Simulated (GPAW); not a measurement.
# How GaN absorbs light

GaN in the hexagonal space group P6₃mc, with a = 3.197 Å and c = 5.207 Å. The run used PBE in GPAW, with local fields in the random-phase approximation (RPA), on a mesh of 18 × 18 × 12 k-points, with Lorentzian lines of 0.20 eV full width, widened afterwards by a Gaussian of 0.38 eV to dampen the ripples of the k-mesh. The curve follows from the dielectric function for the field across the optic axis.

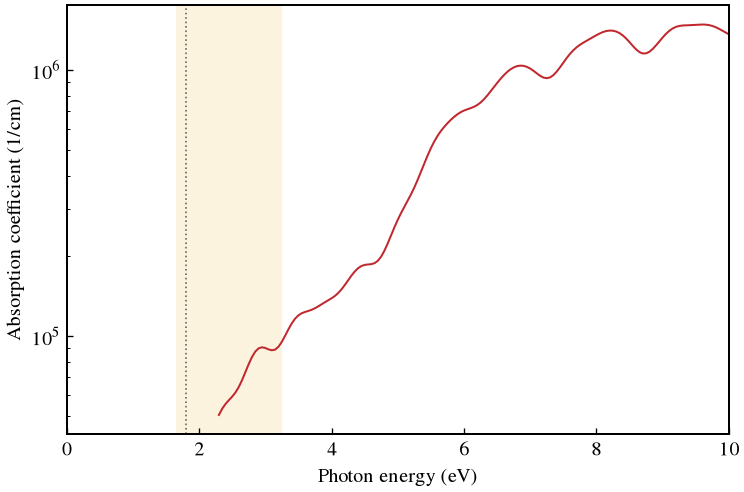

The dotted line marks the smallest vertical gap on the mesh, 1.80 eV. The absorption curve is drawn from 2.3 eV on, since nearer the gap the width of the lines shapes it. At 3.0 eV the coefficient is 90000 per cm, so the intensity falls to 1/e within 111 nm. Visible light is shaded.

Weak waves in the curves can still stem from the k-mesh. The attraction between electron and hole is left out; it would move strength to lower energies. The gap of PBE is as a rule too small: direct transitions that show just above it here may need more energy in the real crystal.

Values given without a source come from calculations.

Wall times in the study that this comes from, which may hold more runs than are used here (GPAW, PBE, GaN, 4 atoms, cutoff 450 eV), all on 1 thread of Arm Neoverse V1, shared host:

| run | k-mesh | local-field cutoff | wall time |
| --- | --- | --- | --- |
| SCF | 9×9×5 | – | 13 s |
| states at fixed density | 18×18×12 | – | 4 min |
| dielectric function | 18×18×12 | 60 eV | 28 s |

Each time is that of one step. Some steps read the files of earlier runs, which need not all be listed here.
